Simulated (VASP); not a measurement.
# MgF₂: electron bands

Sellaite (MgF₂), tetragonal, space group P4₂/mnm (No. 136), with a = 4.745 Å and c = 3.131 Å. The plot shows bands taken from an LDA calculation by VASP (5 × 5 × 8 k-points). Zero is the top of the valence band.

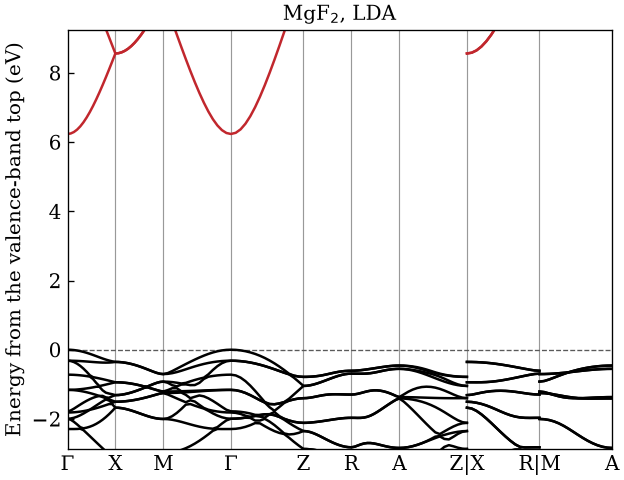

## Questions

1. Where on the path does the valence band peak?
2. Where is the bottom of the conduction band?
3. Is the gap on this path direct, and how large is it?

## Answers

1. At Γ.
2. At Γ.
3. Direct, 6.24 eV.

LDA as a rule gives too small a gap, so the measured one is probably larger.

Measured cost: 18 s on 4 MPI ranks of AMD EPYC 9R45 (Zen 5), shared host (VASP, SCF and bands, LDA, MgF2, 6 atoms, k-mesh 5×5×8, cutoff 520 eV).
